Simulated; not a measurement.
# Pt3Br: one candidate of a structure search, part 2 of 3

Where does this trial cell of Pt3Br go when cell and atoms are let free?

DFT PBE, scalar-relativistic, plane waves, PAW. Earlier steps stand in the parts before.

### 4 Coarse relaxation

File input.yaml:

```yaml
crystal:
  lattice:
    - [4.36294268, 0.0, 0.0]
    - [0.0, 4.36294268, 0.0]
    - [0.0, 0.0, 4.36294268]
  atoms:
    - { symbol: Pt, position: [0.5, 0.5, 0.0] }
    - { symbol: Pt, position: [0.5, 0.0, 0.5] }
    - { symbol: Pt, position: [0.0, 0.5, 0.5] }
    - { symbol: Br, position: [0.0, 0.0, 0.0] }
basis:
  ecutwfc: 420
kpoints:
  mp_grid: { grid: [4, 4, 4] }
hamiltonian:
  xc: pbe
scf:
  occupations: { method: gaussian, width: 0.1 }
  lower_state_search: "off"
output:
  forces: true
  stress: true
  eigenvalues: true
relax:
  adjacent_minimum: "off"
  f_tol: 0.04
  max_steps: 70
  cell: { stress_tol: 0.4 }
```

On the command line:

```sh
$ dft run input.yaml --threads 1 --pin off --max-ram 2048MiB --backend cpu --events-out ev --progress --plain --runs-dir out
```

Standard output:

```text
Warning: RAYON_NUM_THREADS=1 ignored (pool sized by the plan → 1); use --threads N
Engine: dft, aarch64-unknown-linux-gnu
Pseudopotentials: kind: paw
Pseudopotential: Pt, paw, valence charge 18, recommended cutoff 420 eV (normal), Pt.paw
Pseudopotential: Br, paw, valence charge 7, recommended cutoff 420 eV (normal), Br.paw
Functional definition: PBE
  parameter kappa = 0.804
  parameter beta = 0.06672455060314922
  exchange = pbe_x(kappa = kappa, mu = beta*pi^2/3)
  correlation = pbe_c(beta = beta)
Crystal: 4 atoms, lattice volume = 83.050 Å³
Basis set: ecut = 420 eV, 1647 PW (Γ), exchange–correlation on 60×60×60 points (8 copies of the dense FFT grid, shifted against one another)
Bands: 37, of which v1, the nominal top of the filled ones, is band 31 counted from 1 (30 counted from 0)
Symmetry: 48 space group operations
Space group: Pm-3m (ITA 221), of the structure as read, at distance tolerance 4.4e-5 Å
k-points: 10 of 64
Non-local potential: Pt, projectors of the file, l = 0: 3, l = 1: 2, l = 2: 2, l = 3: 1
Non-local potential: Br, projectors of the file, l = 0: 2, l = 1: 2, l = 2: 2
PAW form: soft (Blöchl's): semilocal exchange-correlation on the pseudo side does not see the compensation charge
PAW one-centre angular grid: Pt, 590 points (default); XC on 64 Gauss nodes
PAW one-centre angular grid: Br, 110 points (default); XC on 64 Gauss nodes
Initial density: superposition of atomic densities (neutral atoms: chi_scale 0, normalization atom), corrected by the library's trained network
Initial wavefunctions: pseudopotential atomic-orbital guess
Functional: x = pbe(κ = 0.804, μ = 0.2195149727645171), c = pbe(β = 0.06672455060314922)
SCF iter   1: F=—  HF=-40348.226934 eV  |F-HF|=—  |Δ(HF+E_count)|=         —  Δρ=7.00e-3  dr2=6.36e-2  ethr=1.77e-3  ⟨swp⟩=6.6  Hψ=1417  notcnv=0
preconditioner: auto → Kerker (q_TF=auto, 2.592 Å⁻¹)  [metal: Δε(μ)=0.039 eV  Ē_g=6.706 eV  σ=0.100 eV  W_gap=0.22  n_scr=26 (ndim 8)  ℏωp=24.8 eV  f_vac=0.000  D(μ)=8.83/eV (n_scr^D=122)]
SCF iter   2: F=—  HF=-40348.222082 eV  |F-HF|=—  |Δ(HF+E_count)|=   4.85e-3  Δρ=3.23e-3  dr2=1.96e-2  ethr=1.04e-4  ⟨swp⟩=1.4  Hψ=454  notcnv=0
SCF iter   3: F=—  HF=-40348.219434 eV  |F-HF|=—  |Δ(HF+E_count)|=   2.65e-3  Δρ=9.12e-4  dr2=1.08e-3  ethr=3.22e-5  ⟨swp⟩=1.4  Hψ=369  notcnv=0
SCF iter   4: F=—  HF=-40348.219278 eV  |F-HF|=—  |Δ(HF+E_count)|=   1.56e-4  Δρ=2.31e-4  dr2=4.40e-5  ethr=1.77e-6  ⟨swp⟩=2.1  Hψ=482  notcnv=0
SCF iter   5: F=—  HF=-40348.219227 eV  |F-HF|=—  |Δ(HF+E_count)|=   5.12e-5  Δρ=7.44e-5  dr2=4.42e-6  ethr=7.21e-8  ⟨swp⟩=2.4  Hψ=543  notcnv=0
SCF iter   6: F=—  HF=-40348.219227 eV  |F-HF|=—  |Δ(HF+E_count)|=   7.16e-7  Δρ=1.76e-5  dr2=2.98e-7  ethr=7.24e-9  ⟨swp⟩=2.4  Hψ=491  notcnv=0
SCF iter   7: F=-40348.219227 eV  HF=-40348.219227 eV  |F-HF|=7.64e-10  |Δ(HF+E_count)|=   6.06e-8  Δρ=4.57e-6  dr2=1.72e-8  ethr=1.64e-10  ⟨swp⟩=8.5  Hψ=1456  notcnv=0
SCF 1 converged in 7 iterations: F = -40348.219227 eV  dr2 = 1.72e-8
relax step   1: F+E_penalty+E_count = -40348.21922747 eV  Δ(F+E_penalty+E_count) = +0.000e0 eV  max|allowed force component| = 3.290e-28 eV/Å  Δτ_max = 0.0000 Å  P = -17.285 GPa  Ω = 83.050 Å³  (7 SCF iters, dr2 threshold 1.00e-7 eV, accepted)
Crystal: 4 atoms, lattice volume = 71.486 Å³
Basis set: ecut = 420 eV, 1365 PW (Γ), exchange–correlation on 60×60×60 points (8 copies of the dense FFT grid, shifted against one another)
Initial density: handed on by an earlier stage of this run
Initial wavefunctions: those handed on with the density
iter 1 solved again at ethr=2.37e-4 eV; its pass at ethr=3.10e-3 eV (dr2=1.45e-1 eV) is discarded
SCF iter   1: F=—  HF=-40349.184938 eV  |F-HF|=—  |Δ(HF+E_count)|=         —  Δρ=9.77e-3  dr2=1.45e-1  ethr=2.37e-4  ⟨swp⟩=1.2  Hψ=1923  notcnv=0
preconditioner: auto → Kerker (q_TF=auto, 2.657 Å⁻¹)  [metal: Δε(μ)=0.047 eV  Ē_g=7.617 eV  σ=0.100 eV  W_gap=0.26  n_scr=26 (ndim 8)  ℏωp=26.7 eV  f_vac=0.000  D(μ)=7.80/eV (n_scr^D=92)]
SCF iter   2: F=—  HF=-40349.165401 eV  |F-HF|=—  |Δ(HF+E_count)|=   1.95e-2  Δρ=6.11e-3  dr2=6.45e-2  ethr=2.37e-4  ⟨swp⟩=1.0  Hψ=370  notcnv=0
SCF iter   3: F=—  HF=-40349.151168 eV  |F-HF|=—  |Δ(HF+E_count)|=   1.42e-2  Δρ=1.34e-3  dr2=1.18e-3  ethr=1.06e-4  ⟨swp⟩=2.3  Hψ=464  notcnv=0
SCF iter   4: F=—  HF=-40349.150986 eV  |F-HF|=—  |Δ(HF+E_count)|=   1.83e-4  Δρ=3.08e-4  dr2=1.03e-4  ethr=1.94e-6  ⟨swp⟩=2.2  Hψ=505  notcnv=0
SCF iter   5: F=—  HF=-40349.150949 eV  |F-HF|=—  |Δ(HF+E_count)|=   3.65e-5  Δρ=9.07e-5  dr2=9.46e-6  ethr=1.69e-7  ⟨swp⟩=2.0  Hψ=493  notcnv=0
SCF iter   6: F=-40349.150948 eV  HF=-40349.150948 eV  |F-HF|=2.20e-8  |Δ(HF+E_count)|=   1.27e-6  Δρ=2.20e-5  dr2=2.83e-7  ethr=6.56e-10  ⟨swp⟩=5.5  Hψ=1755  notcnv=0
SCF 2 converged in 6 iterations: F = -40349.150948 eV  dr2 = 2.83e-7
relax step   2: F+E_penalty+E_count = -40349.15094806 eV  Δ(F+E_penalty+E_count) = -9.317e-1 eV  max|allowed force component| = 1.933e-29 eV/Å  Δτ_max = 0.0000 Å  P = -6.269 GPa  Ω = 71.486 Å³  energy of the carried Pulay correction = +2.664e-3 eV  (6 SCF iters, dr2 threshold 4.00e-7 eV, accepted)
Crystal: 4 atoms, lattice volume = 66.250 Å³
Basis set: ecut = 420 eV, 1309 PW (Γ), exchange–correlation on 60×60×60 points (8 copies of the dense FFT grid, shifted against one another)
iter 1 solved again at ethr=4.47e-5 eV; its pass at ethr=3.10e-3 eV (dr2=2.73e-2 eV) is discarded
SCF iter   1: F=—  HF=-40349.199561 eV  |F-HF|=—  |Δ(HF+E_count)|=         —  Δρ=4.93e-3  dr2=2.76e-2  ethr=4.47e-5  ⟨swp⟩=1.4  Hψ=1867  notcnv=0
preconditioner: auto → Kerker (q_TF=auto, 2.691 Å⁻¹)  [metal: Δε(μ)=0.013 eV  Ē_g=8.167 eV  σ=0.100 eV  W_gap=0.08  n_scr=26 (ndim 8)  ℏωp=27.8 eV  f_vac=0.000  D(μ)=8.39/eV (n_scr^D=122)]
SCF iter   2: F=—  HF=-40349.195633 eV  |F-HF|=—  |Δ(HF+E_count)|=   3.93e-3  Δρ=3.13e-3  dr2=1.29e-2  ethr=4.47e-5  ⟨swp⟩=1.2  Hψ=372  notcnv=0
SCF iter   3: F=—  HF=-40349.192582 eV  |F-HF|=—  |Δ(HF+E_count)|=   3.05e-3  Δρ=5.81e-4  dr2=2.50e-4  ethr=2.12e-5  ⟨swp⟩=2.0  Hψ=463  notcnv=0
SCF iter   4: F=—  HF=-40349.192559 eV  |F-HF|=—  |Δ(HF+E_count)|=   2.36e-5  Δρ=1.46e-4  dr2=1.66e-5  ethr=4.10e-7  ⟨swp⟩=2.1  Hψ=543  notcnv=0
SCF iter   5: F=—  HF=-40349.192556 eV  |F-HF|=—  |Δ(HF+E_count)|=   2.78e-6  Δρ=4.82e-5  dr2=1.57e-6  ethr=2.73e-8  ⟨swp⟩=2.2  Hψ=580  notcnv=0
SCF iter   6: F=-40349.192556 eV  HF=-40349.192556 eV  |F-HF|=1.96e-9  |Δ(HF+E_count)|=   2.39e-7  Δρ=1.05e-5  dr2=7.48e-8  ethr=6.56e-10  ⟨swp⟩=6.4  Hψ=1565  notcnv=0
SCF 3 converged in 6 iterations: F = -40349.192556 eV  dr2 = 7.48e-8
relax step   3: F+E_penalty+E_count = -40349.19255590 eV  Δ(F+E_penalty+E_count) = -4.161e-2 eV  max|allowed force component| = 1.860e-29 eV/Å  Δτ_max = 0.0000 Å  P = +4.676 GPa  Ω = 66.250 Å³  energy of the carried Pulay correction = +4.006e-3 eV  (6 SCF iters, dr2 threshold 4.00e-7 eV, accepted)
Crystal: 4 atoms, lattice volume = 68.227 Å³
Basis set: ecut = 420 eV, 1357 PW (Γ), exchange–correlation on 60×60×60 points (8 copies of the dense FFT grid, shifted against one another)
iter 1 solved again at ethr=8.36e-6 eV; its pass at ethr=3.10e-3 eV (dr2=5.10e-3 eV) is discarded
SCF iter   1: F=—  HF=-40349.220704 eV  |F-HF|=—  |Δ(HF+E_count)|=         —  Δρ=2.07e-3  dr2=5.03e-3  ethr=8.36e-6  ⟨swp⟩=2.0  Hψ=1762  notcnv=0
preconditioner: auto → Kerker (q_TF=auto, 2.678 Å⁻¹)  [metal: Δε(μ)=0.039 eV  Ē_g=7.864 eV  σ=0.100 eV  W_gap=0.21  n_scr=26 (ndim 8)  ℏωp=27.3 eV  f_vac=0.000  D(μ)=8.81/eV (n_scr^D=122)]
SCF iter   2: F=—  HF=-40349.219973 eV  |F-HF|=—  |Δ(HF+E_count)|=   7.31e-4  Δρ=1.29e-3  dr2=2.26e-3  ethr=8.24e-6  ⟨swp⟩=1.0  Hψ=370  notcnv=0
SCF iter   3: F=—  HF=-40349.219454 eV  |F-HF|=—  |Δ(HF+E_count)|=   5.19e-4  Δρ=2.39e-4  dr2=4.95e-5  ethr=3.70e-6  ⟨swp⟩=2.0  Hψ=470  notcnv=0
SCF iter   4: F=—  HF=-40349.219439 eV  |F-HF|=—  |Δ(HF+E_count)|=   1.48e-5  Δρ=5.91e-5  dr2=2.36e-6  ethr=8.11e-8  ⟨swp⟩=2.1  Hψ=514  notcnv=0
iter 5 did not close the SCF: its close was put off for the readings that it lacked (scf_convergence_deferred on its scf_iter line)
SCF iter   5: F=-40349.219438 eV  HF=-40349.219439 eV  |F-HF|=1.85e-7  |Δ(HF+E_count)|=   2.72e-7  Δρ=2.15e-5  dr2=3.29e-7  ethr=3.86e-9  ⟨swp⟩=2.5  Hψ=615  notcnv=0
SCF iter   6: F=-40349.219438 eV  HF=-40349.219438 eV  |F-HF|=8.44e-10  |Δ(HF+E_count)|=   5.08e-8  Δρ=4.69e-6  dr2=1.43e-8  ethr=5.40e-10  ⟨swp⟩=3.1  Hψ=1408  notcnv=0
SCF 4 converged in 6 iterations: F = -40349.219438 eV  dr2 = 1.43e-8
relax step   4: F+E_penalty+E_count = -40349.21943849 eV  Δ(F+E_penalty+E_count) = -2.688e-2 eV  max|allowed force component| = 1.843e-28 eV/Å  Δτ_max = 0.0000 Å  P = -0.082 GPa  Ω = 68.227 Å³  energy of the carried Pulay correction = +3.488e-3 eV  (6 SCF iters, dr2 threshold 4.00e-7 eV, accepted)
Initial wavefunctions: pseudopotential atomic-orbital guess (no wavefunctions were taken with the density)
iter 1 solved again at ethr=5.35e-8 eV; its pass at ethr=3.10e-3 eV (dr2=3.26e-5 eV) is discarded
SCF iter   1: F=—  HF=-40349.215207 eV  |F-HF|=—  |Δ(HF+E_count)|=         —  Δρ=4.59e-4  dr2=2.13e-5  ethr=5.35e-8  ⟨swp⟩=4.6  Hψ=2578  notcnv=0
preconditioner: auto → Kerker (q_TF=auto, 2.678 Å⁻¹)  [metal: Δε(μ)=0.040 eV  Ē_g=7.864 eV  σ=0.100 eV  W_gap=0.22  n_scr=26 (ndim 8)  ℏωp=27.3 eV  f_vac=0.000  D(μ)=8.73/eV (n_scr^D=122)]
SCF iter   2: F=—  HF=-40349.215203 eV  |F-HF|=—  |Δ(HF+E_count)|=   4.14e-6  Δρ=2.39e-4  dr2=5.38e-6  ethr=3.49e-8  ⟨swp⟩=1.5  Hψ=521  notcnv=0
SCF iter   3: F=—  HF=-40349.215201 eV  |F-HF|=—  |Δ(HF+E_count)|=   1.81e-6  Δρ=1.20e-5  dr2=2.05e-8  ethr=8.83e-9  ⟨swp⟩=2.7  Hψ=669  notcnv=0
SCF iter   4: F=—  HF=-40349.215201 eV  |F-HF|=—  |Δ(HF+E_count)|=   3.22e-8  Δρ=2.47e-6  dr2=3.10e-9  ethr=3.37e-11  ⟨swp⟩=2.5  Hψ=614  notcnv=0
iter 5 did not close the SCF: its close was put off for the readings that it lacked (scf_convergence_deferred on its scf_iter line)
SCF iter   5: F=-40349.215201 eV  HF=-40349.215201 eV  |F-HF|=1.38e-10  |Δ(HF+E_count)|=  4.22e-10  Δρ=4.73e-7  dr2=2.08e-10  ethr=5.08e-12  ⟨swp⟩=1.4  Hψ=405  notcnv=0
SCF iter   6: F=-40349.215201 eV  HF=-40349.215201 eV  |F-HF|=1.46e-11  |Δ(HF+E_count)|=  4.37e-11  Δρ=9.92e-8  dr2=4.61e-12  ethr=1.00e-12  ⟨swp⟩=3.1  Hψ=1157  notcnv=0
SCF 5 converged in 6 iterations: F = -40349.215201 eV  dr2 = 4.61e-12
relax step   5: F+E_penalty+E_count = -40349.21520123 eV  Δ(F+E_penalty+E_count) = +4.237e-3 eV  max|allowed force component| = 6.732e-29 eV/Å  Δτ_max = 0.0000 Å  P = -0.081 GPa  Ω = 68.227 Å³  stress off target by 8.05e-2 GPa  SCF on the basis re-selected at this cell (its energy is not comparable with the rows above)  (6 SCF iters)
basis re-selected at this cell: Δ(F+E_penalty+E_count) = +4.237e-3 eV, ΔP = +0.001 GPa vs the last step (what re-selecting the basis moved, of the pressure what is left beyond the Pulay correction that the steps carried, after the strain that the cell walked since its last selection, with what the two solves' SCF thresholds leave and, on support functions, any second-order correction that the steps lacked; it is no measure of the basis error at this ecutwfc). This SCF's stress stands 8.05e-2 GPa from its target on what of the cell is left free (relax.cell.stress_tol is 4.00e-1 GPa) and its largest allowed force component is 6.73e-29 eV/Å (relax.f_tol is 4.00e-2 eV/Å): within both
SCF converged after 6 iterations
Free energy (F): -40349.215201 eV
Harris-Foulkes:  -40349.215201 eV  (|F-HF|=1.46e-11)
Internal energy: -40349.171577 eV  (E = F + TS)
E sigma→0 (E₀):  -40349.193389 eV
Entropy (-TS):   -0.043624 eV (-10.906 meV/atom)
Fermi energy:    17.897893 eV
--- Per-component energies (eV) ---
  E_band       = -571.299438
  E_kinetic    = 2045.215987
  E_local      = -5669.021891  (includes V_loc(G=0)·N_el)
  E_nonlocal   = 674.686159
  E_hartree    = 2132.162298
  E_xc         = -1045.619086
  E_vxc        = -1006.933655  (∫ρ·V_xc dr)
  E_paw        = -30611.059137  (= ΣΔE_a)
  E_vpaw       = -879.571367  (= ΣTr[D̂ρ^β])
  E_aug_tail   = 0.000616  (compensation charges beyond the density's cutoff)
  E_ewald      = -7875.536524
  E_smearing   = -0.043624  (= −TS)
  E_closure    = -0.000000  (closes the sum)
  Σ components = -40349.215201   (vs F -40349.215201, Δ=0.00e0)
--- Forces (eV/Å), atoms counted from 1 ---
  atom   1  Pt    -0.00000000     0.00000000     0.00000000
  atom   2  Pt     0.00000000     0.00000000     0.00000000
  atom   3  Pt     0.00000000    -0.00000000    -0.00000000
  atom   4  Br    -0.00000000     0.00000000    -0.00000000
  max |Σ_I F_I| component: 6.73e-29 eV/Å
--- Stress (GPa, compression-positive) ---
       -0.080508       0.000000       0.000000
       -0.000000      -0.080508      -0.000000
        0.000000      -0.000000      -0.080508
  P = ⅓ Tr σ = -0.0805 GPa (-0.805 kbar)
--- Band table (eV; the first three rows and the last of 10) ---
  k-point 0: bands = ["-79.8035", "-79.7854", "-79.7854", "-34.1520", "-34.1520", "-34.1520", "-34.0249", "-34.0249", "-34.0249", "-33.9490", "-33.9490", "-33.9490", "0.5427", "11.0644", "12.9568", "12.9568", "12.9568", "13.1160", "13.1160", "13.2118", "13.2118", "13.2118", "14.5636", "15.9861", "15.9861", "15.9861", "17.2514", "17.2514", "18.0483", "18.4979", "18.4979", "18.4979", "23.3708", "23.3708", "23.3708", "23.9119", "23.9119"]
  k-point 1: bands = ["-79.8012", "-79.7877", "-79.7854", "-34.1361", "-34.1361", "-34.1235", "-34.0298", "-34.0298", "-34.0257", "-33.9799", "-33.9602", "-33.9602", "0.6939", "10.3763", "12.1496", "12.1672", "12.1672", "13.3947", "13.6806", "14.0906", "14.1198", "14.1198", "15.7047", "16.0003", "16.6743", "16.6743", "16.8878", "17.2090", "17.4754", "17.4754", "17.5389", "18.4992", "20.2903", "23.7055", "23.7055", "23.9618", "26.3181"]
  k-point 2: bands = ["-79.7975", "-79.7914", "-79.7854", "-34.1153", "-34.1153", "-34.0562", "-34.0497", "-34.0395", "-34.0395", "-34.0266", "-33.9715", "-33.9715", "0.8572", "9.4851", "11.8019", "11.8019", "12.9241", "13.6303", "14.6124", "15.0706", "15.1000", "15.1000", "15.3730", "15.6334", "15.8976", "15.8976", "16.0692", "16.4121", "17.3836", "17.7842", "17.7842", "18.5006", "19.9773", "23.0782", "23.0782", "24.2799", "24.6812"]
  k-point 9: bands = ["-79.7914", "-79.7914", "-79.7914", "-34.2192", "-34.1269", "-34.1269", "-34.1269", "-33.9634", "-33.9634", "-33.9544", "-33.9544", "-33.9544", "0.9674", "11.9529", "11.9529", "11.9529", "12.4861", "12.4861", "12.4861", "14.8663", "14.8663", "14.8663", "15.0548", "15.9385", "15.9385", "15.9385", "16.5232", "16.5232", "17.9383", "18.1081", "18.1081", "18.1081", "21.5946", "21.5946", "21.5946", "24.9729", "24.9729"]
--- Relaxed structure (4 steps of the walk, 4 accepted, 1 SCFs on fresh bases) ---
  F+E_penalty+E_count = -40349.21520123 eV   max|allowed force component| = 6.732e-29 eV/Å   (the final SCF, on the basis selected at the relaxed cell)
  cell:  # Å, volume = 68.2271 Å³
    - [4.086193671671544, -3.2038647095691825e-33, 3.8518598887744713e-34]
    - [-3.2038647095691825e-33, 4.086193671671544, 0.0]
    - [6.4197664812907865e-34, 0.0, 4.086193671671544]
  atoms:
    - { symbol: Pt, position: [0.49999999999999994, 0.49999999999999994, -6.621436788120803e-35] }
    - { symbol: Pt, position: [0.49999999999999994, -4.046433592740652e-34, 0.49999999999999994] }
    - { symbol: Pt, position: [7.357151986801242e-34, 0.49999999999999994, 0.49999999999999994] }
    - { symbol: Br, position: [-5.002863351021487e-34, 1.2507158377559577e-34, -3.6785759933930115e-35] }
```

Wall time 7.8 s (1 thread of Arm Neoverse V2, shared host); peak memory 0.32 GiB.

The steps of the relaxation:

```
step  E - E(step 1) (eV/cell)  largest force component (eV/Å)  pressure (GPa)  volume (Å³)
   1                   0.0000                          0.0000          -17.29        83.05
   2                  -0.9317                          0.0000           -6.27        71.49
   3                  -0.9733                          0.0000            4.68        66.25
   4                  -1.0002                          0.0000           -0.08        68.23
   5                  -0.9960                          0.0000           -0.08        68.23
```

Step 1 is the start. Step 5 repeats the geometry before it on a plane-wave basis chosen anew for that cell, so its energy need not be comparable with the rows above.

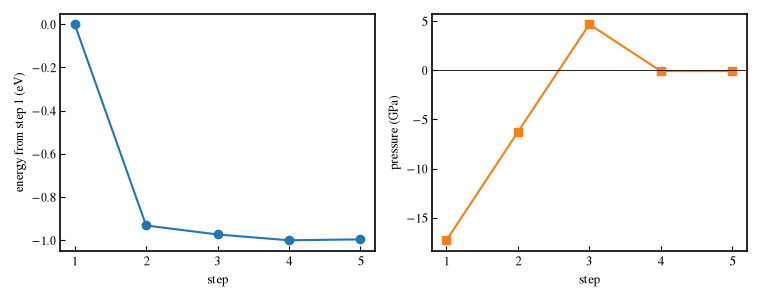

Energy and pressure along the relaxation.

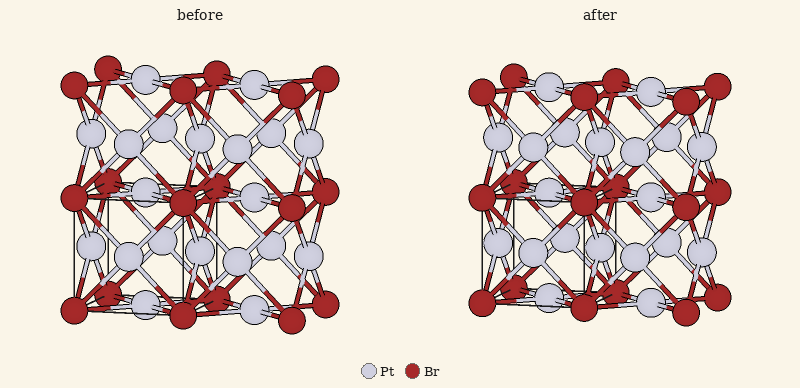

The structure before (left) and after (right) the relaxation, drawn at the same scale.

|  | before | after | change |
| --- | --- | --- | --- |
| a (Å) | 4.363 | 4.086 | -6.3 % |
| b (Å) | 4.363 | 4.086 | -6.3 % |
| c (Å) | 4.363 | 4.086 | -6.3 % |
| volume (Å³/atom) | 20.76 | 17.06 | -17.8 % |
| shortest distance (Å) | 3.085 | 2.889 | -6.3 % |
| space group (0.01 Å) | Pm-3m | Pm-3m | same |

The run keeps the 48 symmetry operations of the start, so it could not have lowered the symmetry.

(Continued in part 3 of 3.)
